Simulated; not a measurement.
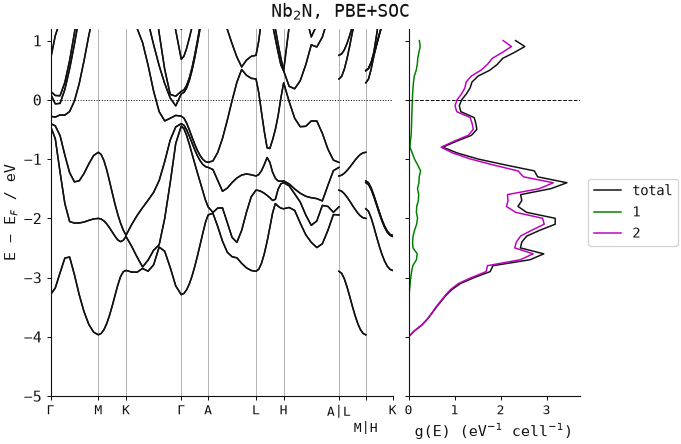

Band structure and density of states. Energies are counted from the Fermi level. The partial curves are projected on Löwdin-orthogonalised atomic shells.

System: Nb₂N, space group P-3m1 (No. 164), 3 atoms in the cell; a = 3.14 Å, b = 3.14 Å, c = 4.85 Å, α = 90.00°, β = 90.00°, γ = 120.00°.

Computed with an electronic-structure code: DFT PBE, spin-orbit coupling, plane waves, PAW, 18×18×10 k mesh, 420 eV cutoff.

**Assign each number in the legend. The candidates: N, Nb.**

1 is N; 2 is Nb.

**Is there a gap at the Fermi level?**

A metal: 4 spinor bands cross the Fermi level along this path (the two partners of a degenerate pair count as two).

Timing: the PBE single point with spin-orbit coupling behind this took 2.4 min on one thread of Arm Neoverse V1. Shared host; development build.
